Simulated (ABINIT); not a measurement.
# G0W0 calculation, with input and output: SrC2 (part 1 of 4)

The run: G0W0 calculation of SrC2 (I4/mmm, 3 atoms in the cell). Method and program: Kohn-Sham DFT of a periodic cell, LDA, PseudoDojo NC SR LDA v0.4.1 standard, G0W0, no spin polarisation (ABINIT 10.8.3).

The structure derives from an entry of the Crystallography Open Database.

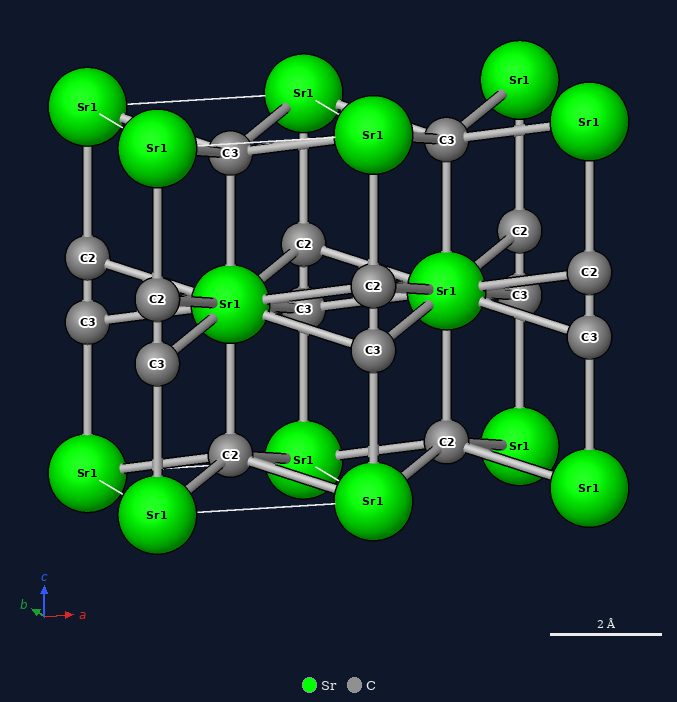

Fig. 1: The input geometry (ball-and-stick view of the cell 2 times as large as that of the calculation, set on its symmetry axes, repeated 2 × 1 × 1, seen slightly off an axis; atoms are numbered from 1 in the order of the input). An atom can appear more than once, as a periodic image. Near neighbours in the periodic cell (some may lie outside the picture): Sr has 10 C at 2.79 to 2.97 Å; C has 1 C at 1.19 Å and 5 Sr at 2.79 to 2.97 Å.

Input file:
```
# Datasets
ndtset 4

# Pseudopotentials
pp_dirpath "./"
pseudos "Sr.upf, C.upf"

# Structure
acell 3*1.0
rprim
    -3.8874500973     3.8874500973     6.3929434796
     3.8874500973    -3.8874500973     6.3929434796
     3.8874500973     3.8874500973    -6.3929434796
ntypat 2
znucl 38 6
natom 3
typat 1 2 2
xred
            0.0            0.0            0.0
   0.5880000000   0.5880000000            0.0
   0.4120000000   0.4120000000            0.0

# Plane-wave basis
ecut 31.0

# k points
kptopt 1
ngkpt 4 4 4
nshiftk 1
shiftk 0.0 0.0 0.0
istwfk *1

# Exchange and correlation
ixc 7

# Bands and occupations
occopt 1

# SCF cycle
nstep 80
diemac 6.0

# Output
iomode 3
prteig 0
prtebands 0

# Dataset 1: ground state
nband1 9
tolvrs1 1.0e-12
prtden1 1
prtwf1 0

# Dataset 2: empty bands at fixed density
iscf2 -2
getden2 1
nband2 129
nbdbuf2 10
tolwfr2 1.0e-12
nstep2 120
prtden2 0

# Dataset 3: screening
optdriver3 3
getwfk3 2
nband3 119
ecuteps3 6.5
ecutwfn3 19.0
inclvkb3 2
ppmodel3 1

# Dataset 4: self-energy
optdriver4 4
getwfk4 2
nband4 119
ecuteps4 6.5
ecutsigx4 31.0
ecutwfn4 31.0
symsigma4 1
getscr4 3
ppmodel4 1
gw_qprange4 2
```

Launched with:
```bash
abinit run.abi > log 2>&1
```

Output:
```
.Version 10.8.3 of ABINIT
 DATASET    1 : space group I4/m m m (#139); Bravais tI (body-center tetrag.)
================================================================================
 Values of the parameters that define the memory need for DATASET  1.
     intxc =       0    ionmov =       0      iscf =       7    lmnmax =       6
     lnmax =       6     mgfft =      45  mpssoang =       3    mqgrid =    3001
     natom =       3  nloc_mem =       1    nspden =       1   nspinor =       1
    nsppol =       1      nsym =      16    n1xccc =    2501    ntypat =       2
    occopt =       1   xclevel =       1
       mpw =        3216          nfft =       91125          nkpt =          13
================================================================================
================================================================================

 DATASET    2 : space group I4/m m m (#139); Bravais tI (body-center tetrag.)
================================================================================
 Values of the parameters that define the memory need for DATASET  2.
     intxc =       0    ionmov =       0      iscf =      -2    lmnmax =       6
     lnmax =       6     mgfft =      45  mpssoang =       3    mqgrid =    3001
     natom =       3  nloc_mem =       1    nspden =       1   nspinor =       1
    nsppol =       1      nsym =      16    n1xccc =    2501    ntypat =       2
    occopt =       1   xclevel =       1
       mpw =        3216          nfft =       91125          nkpt =          13
================================================================================
================================================================================

 DATASET    3 : space group I4/m m m (#139); Bravais tI (body-center tetrag.)
================================================================================
 Values of the parameters that define the memory need for DATASET  3.
     intxc =       0    ionmov =       0      iscf =       7    lmnmax =       6
     lnmax =       6     mgfft =      36  mpssoang =       3    mqgrid =    3001
     natom =       3  nloc_mem =       1    nspden =       1   nspinor =       1
    nsppol =       1      nsym =      16    n1xccc =    2501    ntypat =       2
    occopt =       1   xclevel =       1
       mpw =        1557          nfft =       46656          nkpt =          13
================================================================================
================================================================================

 DATASET    4 : space group I4/m m m (#139); Bravais tI (body-center tetrag.)
================================================================================
 Values of the parameters that define the memory need for DATASET  4.
     intxc =       0    ionmov =       0      iscf =       7    lmnmax =       6
     lnmax =       6     mgfft =      45  mpssoang =       3    mqgrid =    3001
     natom =       3  nloc_mem =       1    nspden =       1   nspinor =       1
    nsppol =       1      nsym =      16    n1xccc =    2501    ntypat =       2
    occopt =       1   xclevel =       1
       mpw =        3216          nfft =       91125          nkpt =          13
================================================================================
================================================================================

--------------------------------------------------------------------------------
------------- Echo of variables that govern the present computation ------------
--------------------------------------------------------------------------------
 -outvars: echo values of preprocessed input variables --------
            acell      1.0000000000E+00  1.0000000000E+00  1.0000000000E+00 Bohr
              amu      8.76200000E+01  1.20110000E+01
           diemac      6.00000000E+00
             ecut1     3.10000000E+01 Hartree
             ecut2     3.10000000E+01 Hartree
             ecut3     1.90000000E+01 Hartree
             ecut4     3.10000000E+01 Hartree
          ecuteps1     0.00000000E+00 Hartree
          ecuteps2     0.00000000E+00 Hartree
          ecuteps3     6.50000000E+00 Hartree
          ecuteps4     6.50000000E+00 Hartree
         ecutsigx1     0.00000000E+00 Hartree
         ecutsigx2     0.00000000E+00 Hartree
         ecutsigx3     0.00000000E+00 Hartree
         ecutsigx4     3.10000000E+01 Hartree
          ecutwfn1     0.00000000E+00 Hartree
          ecutwfn2     0.00000000E+00 Hartree
          ecutwfn3     1.90000000E+01 Hartree
          ecutwfn4     3.10000000E+01 Hartree
           getden1          0
           getden2          1
           getden3          0
           getden4          0
           getscr1          0
           getscr2          0
           getscr3          0
           getscr4          3
           getwfk1          0
           getwfk2          0
           getwfk3          2
           getwfk4          2
       gw_qprange1          0
       gw_qprange2          0
       gw_qprange3          0
       gw_qprange4          2
             iscf1          7
             iscf2         -2
             iscf3          7
             iscf4          7
              ixc           7
           jdtset        1    2    3    4
         kptrlatt        4    0    0      0    4    0      0    0    4
          kptrlen      3.10996008E+01
            natom           3
            nband1          9
            nband2        129
            nband3        119
            nband4        119
           nbdbuf1          0
           nbdbuf2         10
           nbdbuf3          0
           nbdbuf4          0
           ndtset           4
            ngfft1         45      45      45
            ngfft2         45      45      45
            ngfft3         36      36      36
            ngfft4         45      45      45
             nkpt          13
           npweps1          0
           npweps2          0
           npweps3        299
           npweps4        299
          npwsigx1          0
          npwsigx2          0
          npwsigx3          0
          npwsigx4       3177
            nstep1         80
            nstep2        120
            nstep3         80
            nstep4         80
             nsym          16
           ntypat           2
        optdriver1          0
        optdriver2          0
        optdriver3          3
        optdriver4          4
           prtden1          1
           prtden2          0
           prtden3          1
           prtden4          1
        prtebands           0
           prteig           0
            prtwf1          0
            prtwf2          1
            prtwf3          1
            prtwf4          1
            rprim     -3.8874500973E+00  3.8874500973E+00  6.3929434796E+00
                       3.8874500973E+00 -3.8874500973E+00  6.3929434796E+00
                       3.8874500973E+00  3.8874500973E+00 -6.3929434796E+00
          spgroup         139
           tolvrs1     1.00000000E-12
           tolvrs2     0.00000000E+00
           tolvrs3     0.00000000E+00
           tolvrs4     0.00000000E+00
           tolwfr1     0.00000000E+00
           tolwfr2     1.00000000E-12
           tolwfr3     0.00000000E+00
           tolwfr4     0.00000000E+00
            typat      1  2  2
           xangst      0.0000000000E+00  0.0000000000E+00  0.0000000000E+00
                      -2.1489386433E-16  2.6271984750E-16  3.9784079973E+00
                       2.7172688008E-17  6.3380348920E-18  2.7875919981E+00
            xcart      0.0000000000E+00  0.0000000000E+00  0.0000000000E+00
                      -4.0609054972E-16  4.9646855961E-16  7.5181015320E+00
                       5.1348938441E-17  1.1977150122E-17  5.2677854272E+00
             xred      0.0000000000E+00  0.0000000000E+00  0.0000000000E+00
                       5.8800000000E-01  5.8800000000E-01  1.1624330555E-17
                       4.1200000000E-01  4.1200000000E-01  8.1449390961E-18
            znucl       38.00000    6.00000

================================================================================

 chkinp: Checking input parameters for consistency, jdtset=   1.

 chkinp: Checking input parameters for consistency, jdtset=   2.

 chkinp: Checking input parameters for consistency, jdtset=   3.

 chkinp: Checking input parameters for consistency, jdtset=   4.

================================================================================
== DATASET  1 ==================================================================

--- !DatasetInfo
iteration_state: {dtset: 1, }
dimensions: {natom: 3, nkpt: 13, mband: 9, nsppol: 1, nspinor: 1, nspden: 1, mpw: 3216, }
cutoff_energies: {ecut:  31.0, pawecutdg:  -1.0, }
electrons: {nelect:   1.80000000E+01, charge:   0.00000000E+00, occopt:   1.00000000E+00, tsmear:   1.00000000E-02, }
meta: {optdriver: 0, ionmov: 0, optcell: 0, iscf: 7, paral_kgb: 0, }
...

 Exchange-correlation functional for the present dataset will be:
  LDA: Perdew-Wang 92 LSD fit to Ceperley-Alder data - ixc=7
  J.P.Perdew and Y.Wang, PRB 45, 13244 (1992)

 Real(R)+Recip(G) space primitive vectors, cartesian coordinates (Bohr,Bohr^-1):
 R(1)= -3.8874501  3.8874501  6.3929435  G(1)=  0.0000000  0.1286190  0.0782112
 R(2)=  3.8874501 -3.8874501  6.3929435  G(2)=  0.1286190  0.0000000  0.0782112
 R(3)=  3.8874501  3.8874501 -6.3929435  G(3)=  0.1286190  0.1286190  0.0000000
 Unit cell volume ucvol=  3.8644751E+02 bohr^3
 Angles (23,13,12)=  1.25090300E+02  1.25090300E+02  8.13885196E+01 degrees

 getcut: wavevector=  0.0000  0.0000  0.0000  ngfft=  45  45  45
         ecut(hartree)=     31.000   => boxcut(ratio)=   2.08314

--- Pseudopotential description ------------------------------------------------
- pspini: atom type   1  psp file is ./Sr.upf
  38.00000  10.00000  180309                  znucl, zion, pspdat
12 -1012 2 -1 1812                            pspcod,pspxc,lmax,lloc,mmax
     nproj     2     2     2

- pspini: atom type   2  psp file is ./C.upf
   6.00000   4.00000  180309                  znucl, zion, pspdat
12 -1012 1 -1 1234                            pspcod,pspxc,lmax,lloc,mmax
     nproj     2     2     0

   3.76609279E+02                                ecore*ucvol(ha*bohr**3)
--------------------------------------------------------------------------------

================================================================================

--- !BeginCycle
iteration_state: {dtset: 1, }
solver: {iscf: 7, nstep: 80, nline: 4, wfoptalg: 0, }
tolerances: {tolvrs: 1.00E-12, }
...

     iter   Etot(hartree)      deltaE(h)  residm     vres2
 ETOT  1  -46.114256244772    -4.611E+01 5.972E-02 1.379E+03
 ETOT  2  -46.229221998085    -1.150E-01 1.662E-04 5.406E+02
 ETOT  3  -46.309260288156    -8.004E-02 1.763E-03 7.176E+00
 ETOT  4  -46.310195862018    -9.356E-04 1.463E-05 1.330E-01
 ETOT  5  -46.310210224022    -1.436E-05 6.792E-07 1.361E-03
 ETOT  6  -46.310210351696    -1.277E-07 1.105E-08 2.335E-05
 ETOT  7  -46.310210353559    -1.863E-09 5.099E-10 2.881E-06
 ETOT  8  -46.310210353888    -3.294E-10 1.348E-11 8.461E-08
 ETOT  9  -46.310210353899    -1.093E-11 1.954E-12 1.696E-09
 ETOT 10  -46.310210353897     1.393E-12 1.168E-14 8.864E-11
 ETOT 11  -46.310210353899    -1.336E-12 6.686E-16 6.379E-13

 At SCF step   11       vres2   =  6.38E-13 < tolvrs=  1.00E-12 =>converged.

 Cartesian components of stress tensor (hartree/bohr^3)
  sigma(1 1)=  1.77476329E-04  sigma(3 2)=  0.00000000E+00
  sigma(2 2)=  1.77476329E-04  sigma(3 1)=  0.00000000E+00
  sigma(3 3)= -4.98817920E-04  sigma(2 1)=  0.00000000E+00

--- !ResultsGS
iteration_state: {dtset: 1, }
comment   : Summary of ground state results
lattice_vectors:
- [ -3.8874501,   3.8874501,   6.3929435, ]
- [  3.8874501,  -3.8874501,   6.3929435, ]
- [  3.8874501,   3.8874501,  -6.3929435, ]
lattice_lengths: [   8.43174,    8.43174,    8.43174, ]
lattice_angles: [125.090, 125.090,  81.389, ] # degrees, (23, 13, 12)
lattice_volume:   3.8644751E+02
convergence: {deltae: -1.336E-12, res2:  6.379E-13, residm:  6.686E-16, diffor: null, }
etotal    :  -4.63102104E+01
entropy   :   0.00000000E+00
fermie    :   1.07935329E-01
cartesian_stress_tensor: # hartree/bohr^3
- [  1.77476329E-04,   0.00000000E+00,   0.00000000E+00, ]
- [  0.00000000E+00,   1.77476329E-04,   0.00000000E+00, ]
- [  0.00000000E+00,   0.00000000E+00,  -4.98817920E-04, ]
pressure_GPa:   1.4109E+00
xred      :
- [  0.0000E+00,   0.0000E+00,   0.0000E+00, Sr]
- [  5.8800E-01,   5.8800E-01,   1.1624E-17,  C]
- [  4.1200E-01,   4.1200E-01,   8.1449E-18,  C]
cartesian_forces: # hartree/bohr
- [ -0.00000000E+00,  -0.00000000E+00,  -0.00000000E+00, ]
- [  7.86781886E-18,   2.17456067E-17,   1.22484112E-01, ]
- [ -7.86781886E-18,  -2.17456067E-17,  -1.22484112E-01, ]
force_length_stats: {min:   0.00000000E+00, max:   1.22484112E-01, mean:   8.16560744E-02, }
...

 Integrated electronic density in atomic spheres:
 ------------------------------------------------
 Atom  Sphere_radius  Integrated_density
    1        2.00000          6.73153591
    2        2.00000          4.36915003
    3        2.00000          4.36915003
================================================================================

 ----iterations are completed or convergence reached----
```

Run time: a run of the ABINIT calculation behind this (3 atoms in its input) took 7.7 min on 4 MPI ranks of Intel Xeon 6975P-C (Granite Rapids). The command was `mpirun --bind-to none -np 4 abinit run.abi > log 2>&1`. The host was shared with other jobs, which can slow a run.
